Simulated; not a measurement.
# Spin waves in MnS

Alabandite (MnS), cubic, space group Fm3̄m (No. 225), with a = 5.224 Å. Magnons computed with PBEsol with a Hubbard term (U − J = 4.0 eV on Mn, a chosen value on which the result depends), from exchange couplings between the atomic moments.

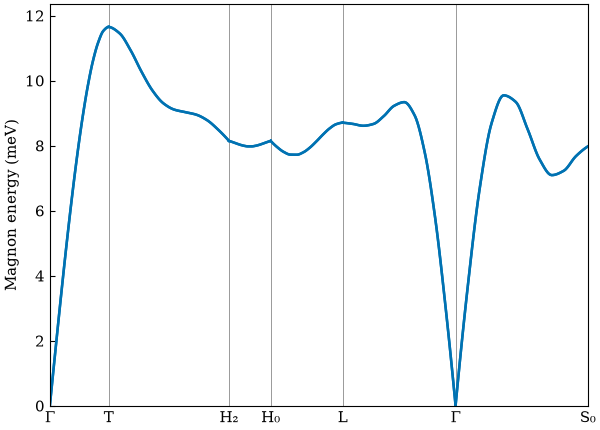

The order computed is antiferromagnetic, with moments of 4.42 μB on Mn. It is the lowest of the few orders that were tried for this material, which needn't be the order found in nature. Two branches, one for each magnetic atom of the cell and coinciding, reach up to 11.7 meV, at T. From Γ towards T the energy starts out roughly in proportion to the wavevector, as it should in an antiferromagnet. The path runs in the Brillouin zone of the magnetic cell, which is smaller than that of the crystal. The calculation knows no magnetic anisotropy, which would open a small gap at Γ.

Cost of the run (SCF, exchange couplings and bands, from a saved state, PBEsol+U, spin-polarised, MnS, 4 atoms, k-mesh 10×10×5, cutoff 420 eV): 3.9 min of wall time on 4 threads of Arm Neoverse V1, shared host. The earlier runs whose files it reads are not counted.
